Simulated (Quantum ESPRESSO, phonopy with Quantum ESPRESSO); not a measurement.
# PbSe (Fm-3m): a volume series of phonon spectra, part 4 of 6

Wanted: mode Grüneisen parameters of PbSe and a free-energy fit over volumes.

What experiment has found for this phase:
- heat capacity C_P per formula unit 50 J/mol/K near room temperature (given in “The role of ionized impurity scattering on the thermoelectric performances of rock salt AgPbmSnSe2+m”, 2016, arxiv:1604.03822)

Quantum ESPRESSO 7.5; DFT LDA, scalar-relativistic, plane waves, GBRV ultrasoft pseudopotentials.

So far. Step 3 (Finding the static equilibrium): After the last step pw.x solved the final cell once more on a basis chosen for it, which moves the energy without moving the atoms. Step 4 (Self-consistent run): On a basis chosen for the relaxed cell the pressure is 0.01 GPa, small enough for phonons.

## 5. A displaced supercell, k-mesh 5×5×5

System of this step: PbSe. Symmetry: Imm2, No. 44, orthorhombic system. Conventional cell: a = 8.536 Å, b = 12.072 Å, c = 8.536 Å, α = 90.00°, β = 90.00°, γ = 90.00°. Pb has 6 Se at 3.00 to 3.03 Å nearest. Nearest to Pb lie 6 Se at 3.02 Å. Pb has 6 Se at 3.02 Å nearest. Se has 6 Pb at 3.02 Å nearest. Farther neighbours and most contacts between anions are not listed.

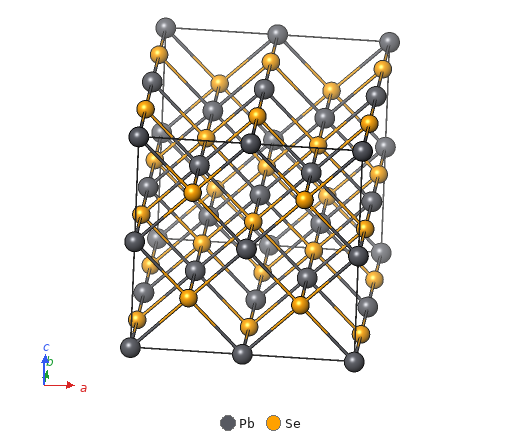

The cell of this step (lead dark grey, selenium orange). Some periodic images of atoms are drawn too.

File disp-00001.in:

```
&control
   calculation = 'scf'
   prefix = 'x'
   outdir = './tmp'
   pseudo_dir = './pseudo'
   tprnfor = .true.
   disk_io = 'none'
/
&system
   ibrav = 0
   nat = 16
   ntyp = 2
   ecutwfc = 40.0
   ecutrho = 240.0
   occupations = 'smearing'
   smearing = 'gaussian'
   degauss = 0.002
/
&electrons
   conv_thr = 1.0d-11
   mixing_beta = 0.7
   electron_maxstep = 100
/
ATOMIC_SPECIES
 Pb    207.2000  Pb.upf
 Se     78.9710  Se.upf
CELL_PARAMETERS angstrom
     0.000000000    6.036181964    6.036181964
     6.036181964    0.000000000    6.036181964
     6.036181964    6.036181964    0.000000000
ATOMIC_POSITIONS crystal
 Pb     0.002342894   0.000000000   0.000000000
 Pb     0.500000000   0.000000000   0.000000000
 Pb     0.000000000   0.500000000   0.000000000
 Pb     0.500000000   0.500000000   0.000000000
 Pb     0.000000000   0.000000000   0.500000000
 Pb     0.500000000   0.000000000   0.500000000
 Pb     0.000000000   0.500000000   0.500000000
 Pb     0.500000000   0.500000000   0.500000000
 Se     0.250000000   0.250000000   0.250000000
 Se     0.750000000   0.250000000   0.250000000
 Se     0.250000000   0.750000000   0.250000000
 Se     0.750000000   0.750000000   0.250000000
 Se     0.250000000   0.250000000   0.750000000
 Se     0.750000000   0.250000000   0.750000000
 Se     0.250000000   0.750000000   0.750000000
 Se     0.750000000   0.750000000   0.750000000
K_POINTS automatic
 5 5 5 0 0 0
```

Run with:

```sh
$ OMP_NUM_THREADS=1 mpirun -n 4 pw.x -nk 4 -in disp-00001.in > disp-00001.out
```

The program printed:

```text
[banner, memory and clock lines left out]
Program PWSCF v.7.5

     Message from routine setup:
     using ibrav=0 with symmetry is DISCOURAGED, use correct ibrav instead

     G-vector sticks info

     bravais-lattice index     =            0
     lattice parameter (alat)  =      16.1316  a.u.
     unit-cell volume          =    2968.3395 (a.u.)^3
     number of atoms/cell      =           16
     number of atomic types    =            2
     number of electrons       =       160.00
     number of Kohn-Sham states=           96
     kinetic-energy cutoff     =      40.0000  Ry
     charge density cutoff     =     240.0000  Ry
     scf convergence threshold =      1.0E-11
     mixing beta               =       0.7000
     number of iterations used =            8  plain     mixing
     Exchange-correlation= SLA  PZ   NOGX NOGC
                           (   1   1   0   0   0   0   0)

     celldm(1)=  16.131553  celldm(2)=   0.000000  celldm(3)=   0.000000
     celldm(4)=   0.000000  celldm(5)=   0.000000  celldm(6)=   0.000000

     crystal axes: (cart. coord. in units of alat)
               a(1) = (   0.000000   0.707107   0.707107 )
               a(2) = (   0.707107   0.000000   0.707107 )
               a(3) = (   0.707107   0.707107   0.000000 )

     reciprocal axes: (cart. coord. in units 2 pi/alat)
               b(1) = ( -0.707107  0.707107  0.707107 )
               b(2) = (  0.707107 -0.707107  0.707107 )
               b(3) = (  0.707107  0.707107 -0.707107 )

     PseudoPot. # 1 for Pb read from file:
     ./pseudo/Pb.upf
     Pseudo is Ultrasoft + core correction, Zval = 14.0
     Using radial grid of  899 points,  6 beta functions with:
                l(1) =   0
                l(2) =   0
                l(3) =   1
                l(4) =   1
                l(5) =   2
                l(6) =   2
     Q(r) pseudized with  6 coefficients,  rinner =    1.000   1.000   1.000
                                                       1.000   1.000

     PseudoPot. # 2 for Se read from file:
     ./pseudo/Se.upf
     Pseudo is Ultrasoft + core correction, Zval =  6.0
     Using radial grid of  877 points,  6 beta functions with:
                l(1) =   0
                l(2) =   0
                l(3) =   1
                l(4) =   1
                l(5) =   2
                l(6) =   2
     Q(r) pseudized with  8 coefficients,  rinner =    1.300   1.300   1.300
                                                       1.300   1.300

     atomic species   valence    mass     pseudopotential
     Pb               14.00   207.20000     Pb( 1.00)
     Se                6.00    78.97100     Se( 1.00)

      4 Sym. Ops. (no inversion) found

   Cartesian axes

     site n.     atom                  positions (alat units)
         1        Pb     tau(   1) = (   0.0000000   0.0016567   0.0016567  )
         2        Pb     tau(   2) = (   0.0000000   0.3535534   0.3535534  )
         3        Pb     tau(   3) = (   0.3535534   0.0000000   0.3535534  )
         4        Pb     tau(   4) = (   0.3535534   0.3535534   0.7071068  )
         5        Pb     tau(   5) = (   0.3535534   0.3535534   0.0000000  )
         6        Pb     tau(   6) = (   0.3535534   0.7071068   0.3535534  )
         7        Pb     tau(   7) = (   0.7071068   0.3535534   0.3535534  )
         8        Pb     tau(   8) = (   0.7071068   0.7071068   0.7071068  )
         9        Se     tau(   9) = (   0.3535534   0.3535534   0.3535534  )
        10        Se     tau(  10) = (   0.3535534   0.7071068   0.7071068  )
        11        Se     tau(  11) = (   0.7071068   0.3535534   0.7071068  )
        12        Se     tau(  12) = (   0.7071068   0.7071068   1.0606602  )
        13        Se     tau(  13) = (   0.7071068   0.7071068   0.3535534  )
        14        Se     tau(  14) = (   0.7071068   1.0606602   0.7071068  )
        15        Se     tau(  15) = (   1.0606602   0.7071068   0.7071068  )
        16        Se     tau(  16) = (   1.0606602   1.0606602   1.0606602  )

     number of k points=    27  Gaussian smearing, width (Ry)=  0.0020
                       cart. coord. in units 2pi/alat
        k(    1) = (   0.0000000   0.0000000   0.0000000), wk =   0.0160000
        k(    2) = (   0.1414214   0.1414214  -0.1414214), wk =   0.0640000
        k(    3) = (   0.2828427   0.2828427  -0.2828427), wk =   0.0640000
        k(    4) = (   0.2828427  -0.0000000   0.0000000), wk =   0.0320000
        k(    5) = (   0.4242641   0.1414214  -0.1414214), wk =   0.0640000
        k(    6) = (  -0.1414214  -0.4242641   0.4242641), wk =   0.0640000
        k(    7) = (   0.0000000  -0.2828427   0.2828427), wk =   0.0320000
        k(    8) = (   0.5656854  -0.0000000   0.0000000), wk =   0.0320000
        k(    9) = (   0.0000000  -0.5656854   0.5656854), wk =   0.0320000
        k(   10) = (  -0.1414214  -0.4242641   0.7071068), wk =   0.1280000
        k(   11) = (   0.1414214   0.1414214   0.1414214), wk =   0.0640000
        k(   12) = (   0.2828427   0.2828427   0.2828427), wk =   0.0640000
        k(   13) = (   0.0000000   0.2828427  -0.0000000), wk =   0.0640000
        k(   14) = (   0.1414214   0.4242641   0.1414214), wk =   0.1280000
        k(   15) = (  -0.1414214  -0.4242641   0.1414214), wk =   0.1280000
        k(   16) = (  -0.4242641  -0.1414214  -0.1414214), wk =   0.0640000
[...]
k(   20) = (  -0.2828427   0.0000000  -0.2828427), wk =   0.1280000
        k(   21) = (  -0.0000000   0.2828427   0.2828427), wk =   0.0320000
        k(   22) = (   0.0000000   0.5656854  -0.0000000), wk =   0.0640000
        k(   23) = (  -0.5656854   0.0000000  -0.5656854), wk =   0.1280000
        k(   24) = (  -0.0000000   0.5656854   0.5656854), wk =   0.0320000
        k(   25) = (  -0.4242641  -0.1414214  -0.7071068), wk =   0.1280000
        k(   26) = (   0.7071068   0.4242641  -0.1414214), wk =   0.0640000
        k(   27) = (  -0.7071068   0.4242641   0.1414214), wk =   0.0640000

     Dense  grid:   186437 G-vectors     FFT dimensions: (  80,  80,  80)

     Smooth grid:   101549 G-vectors     FFT dimensions: (  72,  72,  72)

     Check: negative core charge=   -0.000003

     Initial potential from superposition of free atoms

     starting charge     159.9852, renormalised to     160.0000

     negative rho (up, down):  1.339E-01 0.000E+00
     Starting wfcs are  104 randomized atomic wfcs

     per-process dynamical memory:   293.4 Mb

     Self-consistent Calculation

     iteration #  1     ecut=    40.00 Ry     beta= 0.70
     Davidson diagonalization with overlap
[...]
Davidson diagonalization with overlap
     ethr =  3.02E-10,  avg # of iterations =  7.6

     negative rho (up, down):  1.313E-01 0.000E+00

     total energy              =   -1658.35720762 Ry
     estimated scf accuracy    <          7.1E-09 Ry

     iteration # 10     ecut=    40.00 Ry     beta= 0.70
     Davidson diagonalization with overlap
     ethr =  4.44E-12,  avg # of iterations = 17.3

     negative rho (up, down):  1.313E-01 0.000E+00

     total energy              =   -1658.35720765 Ry
     estimated scf accuracy    <          3.8E-09 Ry

     iteration # 11     ecut=    40.00 Ry     beta= 0.70
     Davidson diagonalization with overlap
     ethr =  2.40E-12,  avg # of iterations =  2.7

     negative rho (up, down):  1.313E-01 0.000E+00

     total energy              =   -1658.35720765 Ry
     estimated scf accuracy    <          8.6E-10 Ry

     iteration # 12     ecut=    40.00 Ry     beta= 0.70
     Davidson diagonalization with overlap
     ethr =  5.36E-13,  avg # of iterations =  7.4

     negative rho (up, down):  1.313E-01 0.000E+00

     total energy              =   -1658.35720765 Ry
     estimated scf accuracy    <          5.0E-10 Ry

     iteration # 13     ecut=    40.00 Ry     beta= 0.70
     Davidson diagonalization with overlap
     ethr =  3.14E-13,  avg # of iterations =  3.0

     negative rho (up, down):  1.313E-01 0.000E+00

     total energy              =   -1658.35720765 Ry
     estimated scf accuracy    <          4.5E-11 Ry

     iteration # 14     ecut=    40.00 Ry     beta= 0.70
     Davidson diagonalization with overlap
     ethr =  1.00E-13,  avg # of iterations =  7.3

     negative rho (up, down):  1.313E-01 0.000E+00

     End of self-consistent calculation

          k = 0.0000 0.0000 0.0000 ( 12627 PWs)   bands (ev):

    -8.4685  -8.4684  -8.4684  -8.3315  -8.3315  -8.3315  -8.3315  -8.3315
    -8.3315  -8.3314  -8.3314  -8.3214  -8.3214  -8.3214  -8.3017  -8.3017
    -8.2988  -8.2988  -8.2988  -8.2964  -8.2964  -8.2964  -8.2964  -8.2786
    -8.2786  -8.2786  -8.2592  -8.2592  -8.2592  -8.2592  -8.2591  -8.2591
    -8.2591  -8.2591  -8.2443  -8.2443  -8.2443  -8.2443  -8.2442  -8.2442
    -5.4946  -4.3179  -4.3179  -4.3177  -4.3175  -3.8738  -3.8737  -3.8736
    -0.6418  -0.6417  -0.6417  -0.6416   0.9172   0.9173   0.9173   2.1237
     3.1419   3.1419   3.1421   5.0034   5.0035   5.0035   5.0036   5.0037
     5.0038   6.4540   6.4544   6.4545   6.9144   6.9144   6.9144   6.9144
     6.9145   6.9145   6.9146   6.9147   8.5185   8.5189   8.5197   8.5198
     8.5613   8.5616   8.5621   8.5625  10.0195  10.0196  10.0196  10.0196
    10.0196  10.0198  10.0199  10.0200  11.9651  11.9651  11.9652  13.1908

          k = 0.1414 0.1414-0.1414 ( 12657 PWs)   bands (ev):

    -8.4552  -8.4550  -8.4549  -8.3431  -8.3429  -8.3428  -8.3286  -8.3286
    -8.3260  -8.3260  -8.3260  -8.3174  -8.3174  -8.3174  -8.3042  -8.3042
    -8.2984  -8.2965  -8.2953  -8.2953  -8.2942  -8.2941  -8.2941  -8.2828
    -8.2827  -8.2827  -8.2649  -8.2649  -8.2647  -8.2630  -8.2630  -8.2583
[...]
k = 0.2828 0.2828-0.2828 ( 12701 PWs)   bands (ev):

[...]
k = 0.2828-0.0000 0.0000 ( 12695 PWs)   bands (ev):

[...]
k = 0.4243 0.1414-0.1414 ( 12683 PWs)   bands (ev):

[...]
k =-0.1414-0.4243 0.4243 ( 12704 PWs)   bands (ev):

[...]
k = 0.0000-0.2828 0.2828 ( 12666 PWs)   bands (ev):

[...]
k = 0.5657-0.0000 0.0000 ( 12687 PWs)   bands (ev):

[...]
k = 0.0000-0.5657 0.5657 ( 12680 PWs)   bands (ev):

[...]
k =-0.1414-0.4243 0.7071 ( 12666 PWs)   bands (ev):

[...]
k = 0.1414 0.1414 0.1414 ( 12657 PWs)   bands (ev):

[...]
k = 0.2828 0.2828 0.2828 ( 12701 PWs)   bands (ev):

[...]
k = 0.0000 0.2828-0.0000 ( 12695 PWs)   bands (ev):

[...]
k = 0.1414 0.4243 0.1414 ( 12683 PWs)   bands (ev):

[...]
k =-0.1414-0.4243 0.1414 ( 12683 PWs)   bands (ev):

[...]
k =-0.4243-0.1414-0.1414 ( 12683 PWs)   bands (ev):

[...]
k =-0.4243-0.1414-0.4243 ( 12704 PWs)   bands (ev):

[...]
k = 0.4243 0.1414-0.4243 ( 12704 PWs)   bands (ev):

[...]
k = 0.1414 0.4243 0.4243 ( 12704 PWs)   bands (ev):

[...]
k =-0.2828 0.0000-0.2828 ( 12666 PWs)   bands (ev):

[...]
k =-0.0000 0.2828 0.2828 ( 12666 PWs)   bands (ev):

[...]
k = 0.0000 0.5657-0.0000 ( 12687 PWs)   bands (ev):

[...]
k =-0.5657 0.0000-0.5657 ( 12680 PWs)   bands (ev):

[...]
k =-0.0000 0.5657 0.5657 ( 12680 PWs)   bands (ev):

[...]
k =-0.4243-0.1414-0.7071 ( 12666 PWs)   bands (ev):

[...]
k = 0.7071 0.4243-0.1414 ( 12666 PWs)   bands (ev):

[...]
k =-0.7071 0.4243 0.1414 ( 12666 PWs)   bands (ev):

[...]
-8.2671  -8.2671  -8.2642  -8.2636  -8.2568  -8.2567  -8.2503  -8.2501
    -4.9655  -4.6338  -4.6338  -4.5023  -4.0724  -4.0719  -3.9824  -3.9114
    -0.1315  -0.1312   0.0585   0.1098   0.3145   0.3147   0.5060   0.8737
     3.8111   4.3625   4.4047   4.4111   4.4116   4.9395   5.2383   5.4006
     5.4006   5.4409   5.4412   5.6448   5.7059   6.3354   6.4492   6.5026
     6.5039   7.0685   7.3306   7.4178   7.4181   7.5647   7.5649   7.6197
     9.9087   9.9087  10.0299  10.0304  10.0492  10.4419  10.6778  11.1446
    11.1448  11.3223  11.7986  11.9887  11.9890  12.3916  12.4981  12.6767

     the Fermi energy is     8.5405 ev

!    total energy              =   -1658.35720765 Ry
     estimated scf accuracy    <          2.5E-12 Ry
     smearing contrib. (-TS)   =      -0.00003907 Ry
     internal energy E=F+TS    =   -1658.35716858 Ry

     The total energy is F=E-TS. E is the sum of the following terms:
     one-electron contribution =    -299.88154278 Ry
     hartree contribution      =     255.41695831 Ry
     xc contribution           =    -739.49147585 Ry
     ewald contribution        =    -874.40110827 Ry

     convergence has been achieved in  14 iterations

     negative rho (up, down):  1.313E-01 0.000E+00

     Forces acting on atoms (cartesian axes, Ry/au):

     atom    1 type  1   force =    -0.00000000   -0.00155460   -0.00155460
     atom    2 type  1   force =    -0.00000000    0.00063837    0.00063837
     atom    3 type  1   force =     0.00049951    0.00003894    0.00013861
     atom    4 type  1   force =    -0.00049951    0.00013861    0.00003894
     atom    5 type  1   force =     0.00049951    0.00013861    0.00003894
     atom    6 type  1   force =    -0.00049951    0.00003894    0.00013861
     atom    7 type  1   force =     0.00000000   -0.00036155   -0.00036155
     atom    8 type  1   force =    -0.00000000    0.00084893    0.00084893
     atom    9 type  2   force =    -0.00000050   -0.00010471   -0.00010471
     atom   10 type  2   force =    -0.00000350   -0.00001269   -0.00001269
     atom   11 type  2   force =    -0.00000000    0.00019197   -0.00001301
     atom   12 type  2   force =    -0.00000000   -0.00001285    0.00014245
     atom   13 type  2   force =     0.00000000   -0.00001301    0.00019197
     atom   14 type  2   force =     0.00000000    0.00014245   -0.00001285
     atom   15 type  2   force =     0.00000350   -0.00001269   -0.00001269
     atom   16 type  2   force =     0.00000050   -0.00010471   -0.00010471

     Total force =     0.002931     Total SCF correction =     0.000005
     Message from routine punch:
     Nothing written, as per user request (disk_io='none')
```

Run time: 12 min. Hardware: 4 MPI ranks of Arm Neoverse V1, shared host; 49 min of CPU time.

This step gave:

* gap on the k-mesh: 0.04150 eV

## 6. A displaced supercell, k-mesh 5×5×5 (run 2)

One atom (for the harmonic constants) or a pair of atoms (for the cubic ones) is moved by a few hundredths of an ångström; the forces on all atoms give a column of force constants. The threshold is tight because the forces are small.

disp-00002.in, as its differences from disp-00001.in of step 5:

```diff
@@ -31,3 +31,3 @@
 ATOMIC_POSITIONS crystal
- Pb     0.002342894   0.000000000   0.000000000
+ Pb     0.000000000   0.000000000   0.000000000
  Pb     0.500000000   0.000000000   0.000000000
@@ -39,3 +39,3 @@
  Pb     0.500000000   0.500000000   0.500000000
- Se     0.250000000   0.250000000   0.250000000
+ Se     0.252342894   0.250000000   0.250000000
  Se     0.750000000   0.250000000   0.250000000
```

Run with:

```sh
$ OMP_NUM_THREADS=1 mpirun -n 4 pw.x -nk 4 -in disp-00002.in > disp-00002.out
```

The program printed:

```text
[banner, memory and clock lines left out]
Program PWSCF v.7.5

     Message from routine setup:
     using ibrav=0 with symmetry is DISCOURAGED, use correct ibrav instead

     G-vector sticks info

     bravais-lattice index     =            0
     lattice parameter (alat)  =      16.1316  a.u.
     unit-cell volume          =    2968.3395 (a.u.)^3
     number of atoms/cell      =           16
     number of atomic types    =            2
[...]
atom    2 type  1   force =     0.00000165   -0.00001060   -0.00001060
     atom    3 type  1   force =     0.00000000    0.00014282   -0.00000881
[...]
atom   15 type  2   force =    -0.00000000   -0.00006015   -0.00006015
     atom   16 type  2   force =    -0.00000000    0.00111847    0.00111847

     Total force =     0.003076     Total SCF correction =     0.000009
     Message from routine punch:
     Nothing written, as per user request (disk_io='none')
[key lines of the parts left out:]
!    total energy              =   -1658.35720645 Ry
the Fermi energy is     8.5405 ev
convergence has been achieved in  15 iterations
```

The job ended after 12 min (4 MPI ranks; 50 min of CPU time).

## 7. Phonons, k-mesh 10×10×10, supercell k mesh 5×5×5

This step: DFT LDA, scalar-relativistic, plane waves, GBRV ultrasoft pseudopotentials (phonopy with Quantum ESPRESSO 4.10.0 / 7.5).

It took 12 min on 8 threads.

Numbers from this step:

```
point group                              : m-3m
highest frequency                        : 146.9 cm⁻¹
Debye temperature from the second moment : 161 K
lowest frequency on the path             : 0 cm⁻¹
zero-point energy                        : 0.0304 eV/cell
Γ frequencies                            : 0, 0, 0, 25.85, 25.85, 25.85 cm⁻¹ (negative: imaginary)
```

Phonopy, no LO-TO term. Phonon branches along the path, in cm⁻¹:

| point | branch 1 | branch 2 | branch 3 | branch 4 | branch 5 | branch 6 |
| --- | --- | --- | --- | --- | --- | --- |
| Γ | 0 | 0 | 0 | 26 | 26 | 26 |
| X | 32 | 32 | 50 | 66 | 85 | 85 |
| U | 43 | 61 | 65 | 97 | 100 | 108 |
| jump to K | 43 | 61 | 65 | 97 | 100 | 108 |
| Γ | 0 | 0 | 0 | 26 | 26 | 26 |
| L | 58 | 58 | 102 | 129 | 129 | 147 |
| W | 57 | 58 | 58 | 101 | 101 | 105 |
| X | 32 | 32 | 50 | 66 | 85 | 85 |

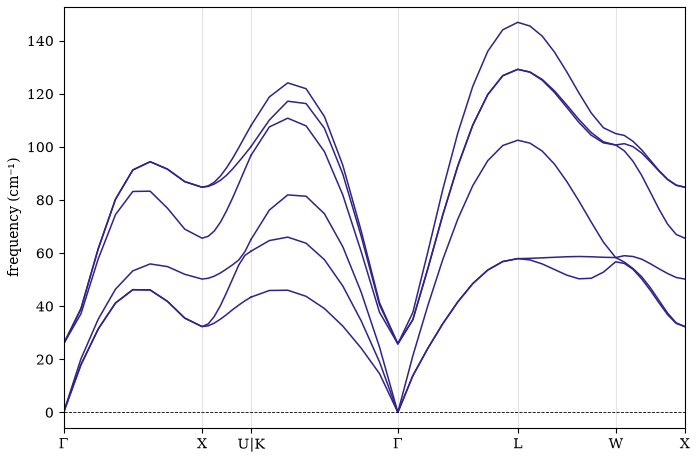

Phonon branches along the path.

Harmonic. Thermo, by row:

| T (K) | F_vib (meV/atom) | S (J/mol-atom/K) | C_V (J/mol-atom/K) |
| --- | --- | --- | --- |
| 0 | 15.2 | 0 | 0 |
| 50 | 13.3 | 10.68 | 16.01 |
| 100 | 4.05 | 24.15 | 22.03 |
| 150 | -11.01 | 33.43 | 23.57 |
| 200 | -30.19 | 40.3 | 24.15 |
| 250 | -52.53 | 45.72 | 24.43 |
| 300 | -77.41 | 50.19 | 24.58 |
| 350 | -104.4 | 53.99 | 24.68 |
| 400 | -133.3 | 57.29 | 24.74 |
| 450 | -163.7 | 60.2 | 24.78 |
| 500 | -195.6 | 62.82 | 24.81 |
| 550 | -228.8 | 65.18 | 24.83 |
| 600 | -263.1 | 67.34 | 24.85 |
| 650 | -298.6 | 69.33 | 24.86 |
| 700 | -335 | 71.18 | 24.87 |
| 750 | -372.3 | 72.89 | 24.88 |
| 800 | -410.5 | 74.5 | 24.89 |
| 850 | -449.5 | 76.01 | 24.89 |
| 900 | -489.3 | 77.43 | 24.9 |
| 950 | -529.8 | 78.78 | 24.9 |
| 1000 | -570.9 | 80.06 | 24.91 |

The modes has structure finer than the step of the table below, so its rows give means over 20 cm⁻¹, whole bins alone (the curve runs from -10 to 161 cm⁻¹). Peaks (cm⁻¹: height): Pb 46.9: 0.104; Se 104.8: 0.0837.

Phonopy on the run's constants, 17x17x17 mesh, Gaussian sigma 2.0 cm⁻¹. Table of modes by wavenumber; means over each step; values in 1/cm⁻¹/cell:

| wavenumber (cm⁻¹) | Pb | Se |
| --- | --- | --- |
| 0 | 3.3e-5 | 9.0e-6 |
| 20 | 0.00241 | 1.4e-4 |
| 40 | 0.0490 | 0.00214 |
| 60 | 0.0647 | 0.00481 |
| 80 | 0.0254 | 0.0163 |
| 100 | 0.00793 | 0.0647 |
| 120 | 5.1e-4 | 0.0549 |
| 140 | 1.2e-5 | 0.00702 |

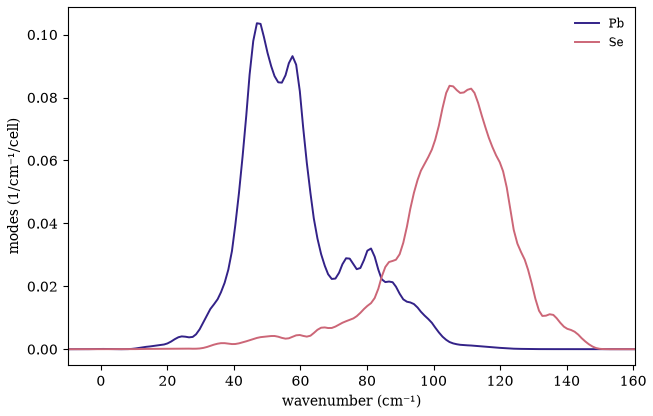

Modes, plotted against wavenumber.

No LO-TO term. The modes at Γ (shares of kinetic energy by element, %):

| mode | frequency (cm⁻¹) | symmetry | Pb % | Se % |
| --- | --- | --- | --- | --- |
| 1 | 0.0 | T1u | 72 | 28 |
| 2 | 0.0 | T1u | 72 | 28 |
| 3 | 0.0 | T1u | 72 | 28 |
| 4 | 25.8 | T1u | 28 | 72 |
| 5 | 25.8 | T1u | 28 | 72 |
| 6 | 25.8 | T1u | 28 | 72 |

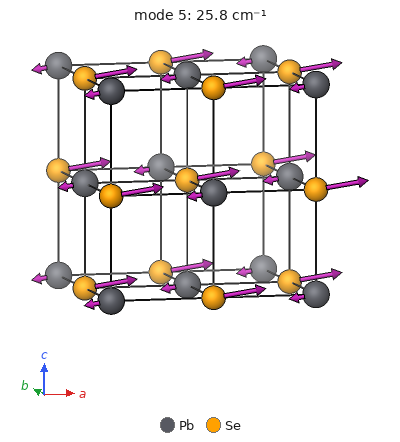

Displacement patterns of mode 5 at Γ; arrows are exaggerated. Some periodic images of atoms are drawn too.

No mode is imaginary beyond numerical noise along the path.

The time given is that of the 2 pw.x runs on displaced cells behind this step.

(Continued in part 5 of 6.)

[Logs are printed without paths, hosts, clocks, repeated set-up lines and the standing remarks that a program may print on its own settings, such as how far it seeks lower states.]

[Hosts, paths, dates, database ids (printed as entryN), source tags and the programs' standing remarks are cut or masked in the printed files.]

[A step with changed settings may run another functional than the one named; its input shows which.]

[Of the runs on displaced cells, only some may be shown.]
